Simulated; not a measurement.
# Run report: AlSi₁₅C₁₆, field-gradient calculation (part 1 of 2)

- system: AlSi₁₅C₁₆ (defect cell, 32 atoms in the cell)
- method: DFT, r2SCAN, plane-wave PAW, default files, scalar-relativistic, spin-polarised

It belongs to a series of runs on one base structure; here: Al on a Si site, charge +0, r2SCAN at the relaxed positions. Figures and captions count atoms from 1; the log counts them from 0 in places.

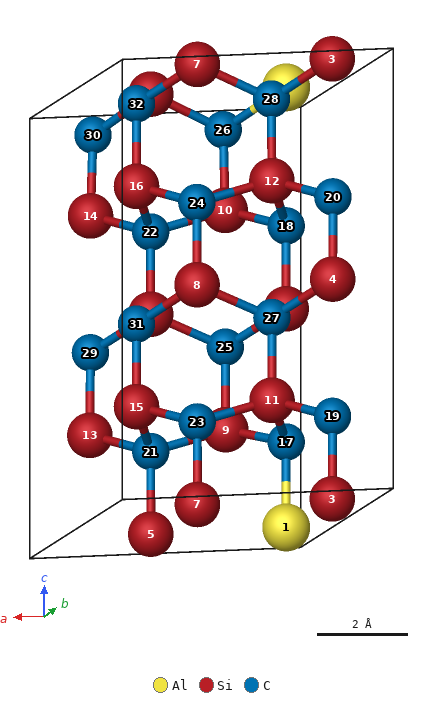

**Figure 1.** The structure (ball-and-stick view of the cell of the calculation, seen at an oblique angle; atoms are numbered from 1 in the order of the input). An atom can appear more than once, as a periodic image. Near neighbours in the periodic cell (some may lie outside the picture): Al has 4 C at 1.96 to 1.97 Å; Si has 4 C at 1.85 to 1.90 Å; C has 1 Al at 1.96 to 1.97 Å and 3 Si at 1.85 to 1.86 Å; C has 4 Si at 1.88 to 1.90 Å.

## Input
```yaml
crystal:
  lattice:
    - [6.152, 0.0, 0.0]
    - [-3.076, 5.327788284, 0.0]
    - [0.0, 0.0, 10.096]
  atoms:
    - { symbol: Al, position: [0.1673343118, 0.333816685, 0.0048241619], spin: 1.0 }
    - { symbol: Si, position: [0.1673416042, 0.3338284059, 0.5017827428] }
    - { symbol: Si, position: [0.1687877061, 0.8345483783, 0.0025450278] }
    - { symbol: Si, position: [0.1669707646, 0.8336454969, 0.5020821486] }
    - { symbol: Si, position: [0.6666338468, 0.3324005899, 0.0025491882] }
    - { symbol: Si, position: [0.6675400475, 0.3342103631, 0.502079596] }
    - { symbol: Si, position: [0.6666254772, 0.8345437437, 0.0025481372] }
    - { symbol: Si, position: [0.6675396688, 0.8336494378, 0.5020813258] }
    - { symbol: Si, position: [0.3334715717, 0.1677060826, 0.2534918715] }
    - { symbol: Si, position: [0.3349989118, 0.1661855834, 0.7522183781] }
    - { symbol: Si, position: [0.3334720224, 0.6660826165, 0.2534969999] }
    - { symbol: Si, position: [0.3349978856, 0.6691271795, 0.7522210628] }
    - { symbol: Si, position: [0.8350869752, 0.1677020341, 0.2534926329] }
    - { symbol: Si, position: [0.832044043, 0.1661800436, 0.7522146195] }
    - { symbol: Si, position: [0.8340121153, 0.6671651166, 0.251672838] }
    - { symbol: Si, position: [0.8340161126, 0.6671675911, 0.7522426544] }
    - { symbol: C, position: [0.1673409908, 0.3338307651, 0.1989545167] }
    - { symbol: C, position: [0.1673498327, 0.3338341299, 0.6900829834] }
    - { symbol: C, position: [0.1677527883, 0.8340320442, 0.1902191368] }
    - { symbol: C, position: [0.1660231927, 0.8331695335, 0.6889377001] }
    - { symbol: C, position: [0.6671431148, 0.3334267423, 0.1902144971] }
    - { symbol: C, position: [0.6680128484, 0.3351678931, 0.6889364187] }
    - { symbol: C, position: [0.6671401823, 0.8340309342, 0.190215463] }
    - { symbol: C, position: [0.6680116605, 0.8331635167, 0.6889380079] }
    - { symbol: C, position: [0.3347500537, 0.1664286195, 0.4412385463] }
    - { symbol: C, position: [0.3404475675, 0.1607377436, 0.9363629479] }
    - { symbol: C, position: [0.3347495909, 0.6686385988, 0.4412422908] }
    - { symbol: C, position: [0.3404370511, 0.6800105399, 0.9363682829] }
    - { symbol: C, position: [0.8325392935, 0.1664282137, 0.44123921] }
    - { symbol: C, position: [0.8211486331, 0.1607306606, 0.9363559955] }
    - { symbol: C, position: [0.8340161129, 0.6671692843, 0.4392119561] }
    - { symbol: C, position: [0.8340199729, 0.6671678941, 0.9399386615] }
magnetization:
  spin_polarized: true
kpoints:
  mp_grid: { grid: [4, 4, 2] }
scf:
  occupations: { method: fermi_dirac, width: 0.01 }
hamiltonian:
  xc: r2scan
  pseudopotentials: { kind: paw }
output:
  forces: true
  stress: true
  populations: true
  efg: { quadrupole_moments_barn: { Al: 0.1466 }, contact_densities: true }
```

Run on 4 threads of Arm Neoverse V2, 24 GiB of memory available, shared host.

Launched with:
```bash
dft run input.yaml --threads 4 --pin off --max-ram 8192MiB --backend cpu --events-out ev --progress --plain --runs-dir out
```

## Log
```
Warning: the atoms were moved onto the symmetric positions of the space group found under crystal.symmetry.tolerance 1.0e-5 (fractional; no operation is sought that the atoms, as they stand in a round, miss by more than twice it, and no atom is moved by as much as it), and the run uses the moved positions. Before a round's move an operation carried an atom to 7.97e-5 Å from where it should land, the largest such distance. Atom 25 (counting from 0) moved farthest, by 3.98e-5 Å; the longest move in fractions of the cell, of whichever atom, is 0.55 of the tolerance, in 1 round. To run the atoms as typed, lower crystal.symmetry.tolerance until the operations that they miss are no longer found, or set crystal.symmetry.detect: false (a key that needs symmetry detection or time reversal refuses this as the deck is read). The positions used, in the order of the run's atom list: position: [0.1673393649984375, 0.333816685, 0.0048241619]; position: [0.1673452254484375, 0.3338284059, 0.5017827428]; position: [0.16878400879843747, 0.834546061, 0.0025465825]; position: [0.16697128929843746, 0.8336474673500001, 0.5020817371999999]; position: [0.6666313174484374, 0.3324005899, 0.0025491882]; position: [0.6675362040484375, 0.3342103631, 0.502079596]; position: [0.6666240971984375, 0.834546061, 0.0025465825]; position: [0.6675382230484375, 0.8336474673500001, 0.5020817371999999]; position: [0.33347433779843755, 0.16770405835000002, 0.25349225220000005]; position: [0.3349984786984375, 0.1661828135, 0.7522164988]; position: [0.33347233074843746, 0.6660826165, 0.2534969999]; position: [0.33499461224843746, 0.6691271795, 0.7522210628]; position: [0.8350917655484374, 0.16770405835000002, 0.25349225220000005]; position: [0.8320463797984374, 0.1661828135, 0.7522164988]; position: [0.8340135807984375, 0.6671651166, 0.251672838]; position: [0.8340148180484375, 0.6671675911, 0.7522426544]; position: [0.16734640504843748, 0.3338307651, 0.1989545167]; position: [0.1673480874484375, 0.3338341299, 0.6900829834]; position: [0.16775279259843745, 0.8340314892, 0.1902172999]; position: [0.16601854694843746, 0.8331665251, 0.688937854]; position: [0.6671443936484375, 0.3334267423, 0.1902144971]; position: [0.6680149690484375, 0.3351678931, 0.6889364187]; position: [0.6671407415984375, 0.8340314892, 0.1902172999]; position: [0.6680100231484375, 0.8331665251, 0.688937854]; position: [0.3347505094484375, 0.16642841660000002, 0.44123887814999996]; position: [0.3404458199984375, 0.1607342021, 0.9363594717]; position: [0.33475032189843745, 0.6686385988, 0.4412422908]; position: [0.3404362924484375, 0.6800105399, 0.9363682829]; position: [0.8325399521484375, 0.16642841660000002, 0.44123887814999996]; position: [0.8211504270984374, 0.1607342021, 0.9363594717]; position: [0.8340156646484375, 0.6671692843, 0.4392119561]; position: [0.8340149695484375, 0.6671678941, 0.9399386615];
Warning: at least one further symmetry operation maps every atom of the structure, as the run holds it, onto an atom to within 2.15e-5 (fractional), and is not used: no operation is sought that the atoms, as the run holds them, miss by more than 2.00e-5, twice crystal.symmetry.tolerance (1.0e-5). The run uses 2 unitary operations. The run imposes no operation that its atoms and lattice do not hold. Figures that only the operations left out would make equal are not made equal, and some can differ by far more than the structure misses those operations by: interpolated phonon frequencies and what the tetrahedron methods give by atom among them (crystal.symmetry.tolerance lists what is known). If the more symmetric structure is meant (of a frozen-density pass: in the run whose state it reads), write the positions to more decimals or symmetrise them. If the atoms are displaced on purpose, the operation is rightly left out
Engine: dft, aarch64-unknown-linux-gnu
Pseudopotentials: kind: paw
Pseudopotential: Al, paw, valence charge 3, recommended cutoff 500 eV (meta_gga), Al.paw
Pseudopotential: Si, paw, valence charge 4, recommended cutoff 500 eV (meta_gga), Si.paw
Pseudopotential: C, paw, valence charge 4, recommended cutoff 500 eV (meta_gga), C.paw
Functional definition: r2SCAN
  parameter k0 = 0.174
  parameter k1 = 0.065
  parameter a1 = 4.9479
  exchange = r2scan_x(k0 = k0, k1 = k1, a1 = a1)
  correlation = r2scan_c
Crystal: 32 atoms, lattice volume = 330.912 Å³
Basis set: ecut = 500 eV, 8449 PW (Γ), exchange–correlation on 180×180×300 points (64 copies of the dense FFT grid, shifted against one another)
Bands: 96, of which v1, the nominal top of the filled ones, is band 64 counted from 1 (63 counted from 0)
Symmetry: 2 space group operations
Space group: Cm (ITA 8), of the structure as read, at distance tolerance 6.9e-5 Å
Magnetic group: BNS 8.32 (UNI 39), of the structure as read, at distance tolerance 6.9e-5 Å
k-points: 14 of 32 (time reversal used)
Non-local potential: Al, projectors of the file, l = 0: 2, l = 1: 2, l = 2: 1
Non-local potential: Si, projectors of the file, l = 0: 2, l = 1: 2, l = 2: 2
Non-local potential: C, projectors of the file, l = 0: 2, l = 1: 2, l = 2: 1
PAW form: soft (Blöchl's): semilocal exchange-correlation on the pseudo side does not see the compensation charge
PAW frozen core: Al, regenerated for the run's functional (the file was generated under x = pbe(κ = 0.804, μ = 0.2195149727645171), c = pbe(β = 0.06672455060314922))
PAW frozen core: Si, regenerated for the run's functional (the file was generated under x = pbe(κ = 0.804, μ = 0.2195149727645171), c = pbe(β = 0.06672455060314922))
PAW frozen core: C, regenerated for the run's functional (the file was generated under x = pbe(κ = 0.804, μ = 0.2195149727645171), c = pbe(β = 0.06672455060314922))
PAW one-centre angular grid: Al, 302 points (default); XC on 160 Gauss nodes
PAW one-centre angular grid: Si, 302 points (default); XC on 160 Gauss nodes
PAW one-centre angular grid: C, 302 points (default); XC on 239 of its mesh's 2573 points in the sphere
Initial density: superposition of atomic densities (chi_scale 0.1, normalization cell, long waves kept (reshape's long-wave potential 0.20 eV rms))
Starting moments: Σ|m| = 1 μB on 1 of 32 sites
Initial wavefunctions: pseudopotential atomic-orbital guess
Functional: x = r2scan, c = r2scan; τ floored in thin density (d = 2e-4 eV/Å³)
SCF iter   1: F=—  HF=-14181.803440 eV  |F-HF|=—  |Δ(HF+E_count)|=         —  Δρ=7.27e-2 (↑7.20e-2 ↓7.27e-2)  dr2=8.83e1  dr2_τ=2.34e0  dr2_m=4.98e-2  M=0.073 μB ∫|m|=0.275 μB  β_m=0.30  ethr=3.10e-3  ⟨swp⟩=6.1  Hψ=12127  notcnv=0  defer=373
preconditioner: auto → Kerker (q_TF=auto, 2.326 Å⁻¹)  [metal: Δε(μ)=0.023 eV  Ē_g=13.570 eV  σ=0.010 eV  W_gap=0.48  n_scr=66 (ndim 8)  ℏωp=23.0 eV  f_vac=0.000  D(μ)=8.96/eV (n_scr^D=66)]
spin=Collinear: Kerker preconditioning applied to the charge; magnetization (m = ρ↑ − ρ↓) channel mixes plain (no charge-response kernel on spin).
SCF iter   2: F=—  HF=-14167.910161 eV  |F-HF|=—  |Δ(HF+E_count)|=    1.39e1  Δρ=4.68e-2 (↑4.68e-2 ↓4.68e-2)  dr2=3.75e1  dr2_τ=1.63e-1  dr2_m=2.43e-2  M=0.177 μB ∫|m|=0.282 μB  β_m=0.30  ethr=3.10e-3  ⟨swp⟩=2.9  Hψ=5236  notcnv=0  defer=694  κ⁻¹=1.0e0(r=1)
SCF iter   3: F=—  HF=-14159.757673 eV  |F-HF|=—  |Δ(HF+E_count)|=    8.15e0  Δρ=1.54e-2 (↑1.50e-2 ↓1.54e-2)  dr2=2.20e0  dr2_τ=1.82e-1  dr2_m=1.12e-2  M=0.072 μB ∫|m|=0.179 μB  β_m=0.30  ethr=3.10e-3  ⟨swp⟩=3.9  Hψ=4394  notcnv=0  defer=694  κ⁻¹=2.9e-3(r=2)
SCF iter   4: F=—  HF=-14160.810381 eV  |F-HF|=—  |Δ(HF+E_count)|=    1.05e0  Δρ=6.86e-3 (↑6.56e-3 ↓6.86e-3)  dr2=5.19e-1  dr2_τ=4.35e-3  dr2_m=6.20e-3  M=0.069 μB ∫|m|=0.144 μB  β_m=0.30  ethr=1.74e-3  ⟨swp⟩=3.0  Hψ=4838  notcnv=0  defer=710  κ⁻¹=8.9e-4(r=3)
SCF iter   5: F=—  HF=-14160.861522 eV  |F-HF|=—  |Δ(HF+E_count)|=   5.11e-2  Δρ=2.63e-3 (↑2.40e-3 ↓2.63e-3)  dr2=1.28e-1  dr2_τ=6.75e-4  dr2_m=3.62e-3  M=0.064 μB ∫|m|=0.120 μB  β_m=0.30  ethr=4.09e-4  ⟨swp⟩=3.0  Hψ=3911  notcnv=0  defer=710  κ⁻¹=2.5e-4(r=4)
SCF iter   6: F=—  HF=-14160.856486 eV  |F-HF|=—  |Δ(HF+E_count)|=   5.04e-3  Δρ=1.49e-3 (↑1.39e-3 ↓1.49e-3)  dr2=2.46e-2  dr2_τ=3.59e-4  dr2_m=2.16e-3  M=0.058 μB ∫|m|=0.103 μB  β_m=0.30  ethr=1.01e-4  ⟨swp⟩=3.2  Hψ=3696  notcnv=0  defer=710  κ⁻¹=1.3e-5(r=5)
SCF iter   7: F=—  HF=-14160.863488 eV  |F-HF|=—  |Δ(HF+E_count)|=   7.00e-3  Δρ=9.73e-4 (↑8.84e-4 ↓9.73e-4)  dr2=6.64e-3  dr2_τ=4.66e-5  dr2_m=1.30e-3  M=0.056 μB ∫|m|=0.091 μB  β_m=0.45  ethr=1.93e-5  ⟨swp⟩=3.3  Hψ=4118  notcnv=0  defer=710
Mixer restart at iter 7: flushing history
spin-set hold released at iteration 7 (site moments contracting): the magnetisation degrees of freedom join the quasi-Newton model from the next iteration; the mixer history was flushed
SCF iter   8: F=—  HF=-14160.865898 eV  |F-HF|=—  |Δ(HF+E_count)|=   2.41e-3  Δρ=6.57e-4 (↑5.95e-4 ↓6.57e-4)  dr2=3.55e-3  dr2_τ=1.95e-5  dr2_m=5.89e-4  M=0.053 μB ∫|m|=0.078 μB  β_m=1.20  ethr=5.23e-6  ⟨swp⟩=2.0  Hψ=3386  notcnv=0  defer=710  κ⁻¹=1.0e0(r=1)
SCF iter   9: F=—  HF=-14160.868150 eV  |F-HF|=—  |Δ(HF+E_count)|=   2.25e-3  Δρ=1.99e-4 (↑1.99e-4 ↓1.93e-4)  dr2=1.62e-3  dr2_τ=2.96e-6  dr2_m=6.75e-6  M=0.047 μB ∫|m|=0.058 μB  β_m=1.20  ethr=2.79e-6  ⟨swp⟩=2.5  Hψ=3944  notcnv=0  defer=710  κ⁻¹=2.4e-2(r=2)
SCF iter  10: F=—  HF=-14160.868167 eV  |F-HF|=—  |Δ(HF+E_count)|=   1.73e-5  Δρ=1.25e-4 (↑1.22e-4 ↓1.25e-4)  dr2=8.99e-4  dr2_τ=9.26e-7  dr2_m=2.19e-6  M=0.048 μB ∫|m|=0.059 μB  β_m=1.04  ethr=1.27e-6  ⟨swp⟩=1.7  Hψ=2257  notcnv=0  defer=710  κ⁻¹=1.5e-2(r=3)
SCF iter  11: F=—  HF=-14160.868124 eV  |F-HF|=—  |Δ(HF+E_count)|=   4.28e-5  Δρ=7.68e-5 (↑7.68e-5 ↓5.95e-5)  dr2=1.05e-4  dr2_τ=6.89e-7  dr2_m=6.46e-6  M=0.052 μB ∫|m|=0.066 μB  β_m=1.20  ethr=7.08e-7  ⟨swp⟩=2.4  Hψ=3363  notcnv=0  defer=710  κ⁻¹=2.7e-3(r=4)
SCF iter  12: F=—  HF=-14160.868117 eV  |F-HF|=—  |Δ(HF+E_count)|=   7.12e-6  Δρ=5.05e-5 (↑5.05e-5 ↓5.05e-5)  dr2=4.83e-5  dr2_τ=2.10e-7  dr2_m=1.31e-7  M=0.052 μB ∫|m|=0.065 μB  β_m=1.20  ethr=8.28e-8  ⟨swp⟩=2.0  Hψ=3658  notcnv=0  defer=710  κ⁻¹=6.3e-4(r=5)
SCF iter  13: F=—  HF=-14160.867875 eV  |F-HF|=—  |Δ(HF+E_count)|=   2.43e-4  Δρ=2.50e-5 (↑2.40e-5 ↓2.50e-5)  dr2=1.08e-5  dr2_τ=6.87e-8  dr2_m=3.09e-7  M=0.051 μB ∫|m|=0.063 μB  β_m=1.20  ethr=3.81e-8  ⟨swp⟩=2.0  Hψ=4396  notcnv=0  defer=710  κ⁻¹=3.4e-4(r=6)
SCF iter  14: F=—  HF=-14160.867882 eV  |F-HF|=—  |Δ(HF+E_count)|=   7.37e-6  Δρ=1.26e-5 (↑1.26e-5 ↓1.18e-5)  dr2=1.97e-6  dr2_τ=2.60e-8  dr2_m=2.43e-8  M=0.051 μB ∫|m|=0.062 μB  β_m=1.20  ethr=8.51e-9  ⟨swp⟩=2.0  Hψ=3750  notcnv=0  defer=710  κ⁻¹=2.6e-4(r=7)
SCF iter  15: F=—  HF=-14160.867876 eV  |F-HF|=—  |Δ(HF+E_count)|=   5.64e-6  Δρ=6.04e-6 (↑6.04e-6 ↓5.90e-6)  dr2=2.94e-7  dr2_τ=7.46e-9  dr2_m=1.09e-8  M=0.051 μB ∫|m|=0.063 μB  β_m=1.20  ethr=1.55e-9  ⟨swp⟩=2.0  Hψ=3724  notcnv=0  defer=710  κ⁻¹=6.6e-5(r=8)
SCF iter  16: F=—  HF=-14160.867876 eV  |F-HF|=—  |Δ(HF+E_count)|=   6.95e-7  Δρ=3.29e-6 (↑3.17e-6 ↓3.29e-6)  dr2=8.13e-8  dr2_τ=9.53e-10  dr2_m=1.47e-9  M=0.051 μB ∫|m|=0.063 μB  β_m=1.20  ethr=7.87e-11  ⟨swp⟩=14.9  Hψ=17452  notcnv=0  κ⁻¹=1.4e-5(r=8)
SCF iter  17: F=—  HF=-14160.867876 eV  |F-HF|=—  |Δ(HF+E_count)|=   1.17e-7  Δρ=1.79e-6 (↑1.79e-6 ↓1.72e-6)  dr2=2.68e-8  dr2_τ=2.41e-10  dr2_m=3.39e-10  M=0.051 μB ∫|m|=0.063 μB  β_m=1.20  ethr=6.40e-11  ⟨swp⟩=4.5  Hψ=7970  notcnv=0  κ⁻¹=1.4e-5(r=8)
SCF iter  18: F=—  HF=-14160.867876 eV  |F-HF|=—  |Δ(HF+E_count)|=   7.69e-8  Δρ=5.70e-7 (↑5.38e-7 ↓5.70e-7)  dr2=1.78e-9  dr2_τ=6.35e-11  dr2_m=3.06e-10  M=0.051 μB ∫|m|=0.063 μB  β_m=1.20  ethr=2.11e-11  ⟨swp⟩=4.4  Hψ=7257  notcnv=0  κ⁻¹=3.9e-6(r=8)
SCF iter  19: F=-14160.867876 eV  HF=-14160.867876 eV  |F-HF|=9.42e-9  |Δ(HF+E_count)|=   9.37e-9  Δρ=3.39e-7 (↑3.39e-7 ↓3.20e-7)  dr2=7.27e-10  dr2_τ=2.64e-11  dr2_m=2.04e-11  M=0.051 μB ∫|m|=0.063 μB  ethr=1.40e-12  ⟨swp⟩=2.3  Hψ=4627  notcnv=0
SCF 1 converged in 19 iterations: F = -14160.867876 eV  dr2 = 7.27e-10
  greatest PAW one-centre occupation: 0.669 electrons in one spin orbital (limit 2), on the C atom at site 27 (counted from 0), in its partial waves of l = 0
```

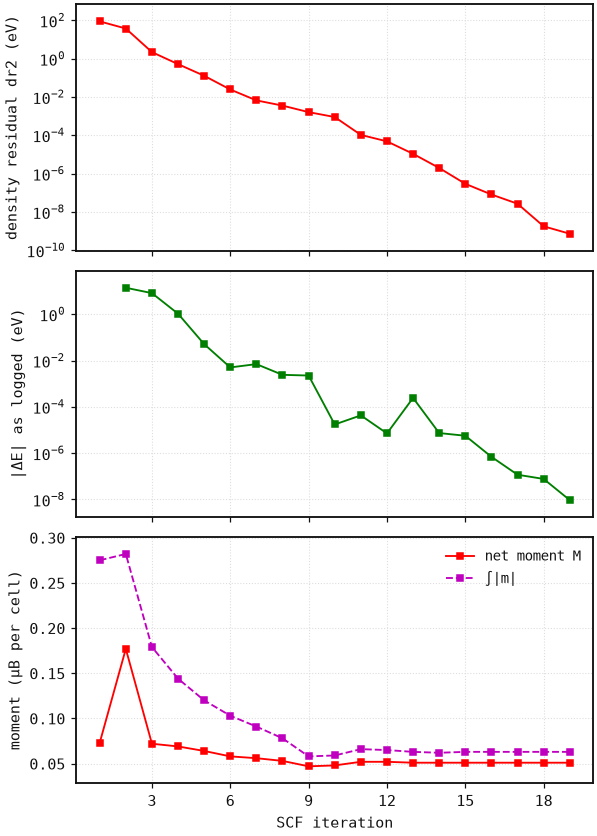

**Figure 2.** Convergence of the self-consistent field: density residual dr2, size of the energy change and magnetic moment against the SCF iteration. The residual falls at every step. The net moment starts and ends at 0.1 μB per cell.

```
this state was not tested for a lower state beside it, because the mixer in use, unlike msr1, does not test its closes by its own steps (another_mixer; see scf.mixing.algorithm and scf.lower_state_search)
SCF converged after 19 iterations
Magnetization: 0.0510 μB (63.5255 up, 63.4745 down)
Absolute magnetization: 0.0630 μB (∫|ρ↑−ρ↓|, with the PAW one-centre terms)
Spin contamination: 0.0002 ħ² per cell (⟨S²⟩ above its minimum at these occupations)
Per-site moments (μB) at R_I (Å): [(0.0010616045283894616, 0.8084752761922639), (-4.752606831849713e-5, 0.7778079673294791), (0.0001693434191088657, 0.7683286031085177), (-2.6796737480363967e-5, 0.7740154377666478), (0.0001687574205679613, 0.76834202426701), (-2.6783432235380823e-5, 0.7740223768964446), (0.0001693434191088869, 0.7683286031085181), (-2.679673748033882e-5, 0.7740154377666478), (4.5790098631313126e-5, 0.764708727267812), (-9.38958175194879e-5, 0.7672555979848923), (4.589509220868765e-5, 0.7647087492113196), (-9.39287089536373e-5, 0.7672724140561342), (4.579009863130398e-5, 0.764708727267812), (-9.389581751949907e-5, 0.7672555979848923), (-1.7644744907570548e-6, 0.7768345638515527), (-6.263625454711962e-5, 0.7758113232881397), (0.0002922307151913662, 0.764708727267812), (0.002041712721256539, 0.7809968511537342), (-8.825324052593432e-5, 0.7768345638515527), (0.0007765028127710205, 0.7758176235962474), (-8.840553034457459e-5, 0.7768366717277261), (0.0007746061149942862, 0.7758113232881397), (-8.825324052592457e-5, 0.7768345638515527), (0.0007765028127710319, 0.7758176235962472), (-0.00031873340260596416, 0.7740154377666478), (0.00933044602539374, 0.7672555979848923), (-0.00031871428899766304, 0.7740251793349344), (0.009342845496024122, 0.7672724140561342), (-0.0003187334026059782, 0.7740154377666478), (0.009330446025393738, 0.7672555979848923), (-0.0003761659158941203, 0.7771732266181679), (0.0021685528442370776, 0.7805618079143052)]
Free energy (F): -14160.867876 eV
Harris-Foulkes:  -14160.867876 eV  (|F-HF|=9.42e-9)
Internal energy: -14160.866461 eV  (E = F + TS)
E sigma→0 (E₀):  -14160.867168 eV
Entropy (-TS):   -0.001415 eV (-0.044 meV/atom)
Fermi energy:    9.288294 eV
--- Per-component energies (eV) ---
  E_band       = 398.839205
  E_kinetic    = 2160.573335
  E_local      = -1688.344811  (includes V_loc(G=0)·N_el)
  E_nonlocal   = 793.943829
  E_hartree    = 535.851004
  E_xc         = -1607.467696
  E_vxc        = -1880.135833  (∫ρ·V_xc dr)
  E_paw        = -9878.648076  (= ΣΔE_a)
  E_vpaw       = -147.347588  (= ΣTr[D̂ρ^β])
  E_aug_tail   = 0.000126  (compensation charges beyond the density's cutoff)
  E_vtau       = 88.448108  (kinetic-family band-sum trace: ∫τ·v_τ [+ j·A + Jᵃ·Aᵃ] dr)
  E_ewald      = -4475.171188
  E_core_change = -1.602983  (= ΣΔE_core)
  E_smearing   = -0.001415  (= −TS)
  E_closure    = 0.000000  (closes the sum)
  Σ components = -14160.867876   (vs F -14160.867876, Δ=0.00e0)
```

Time and hardware: the run behind this (32 atoms in its input) took 95 s on 4 threads of Arm Neoverse V2. The machine was shared, and the program was a development build.
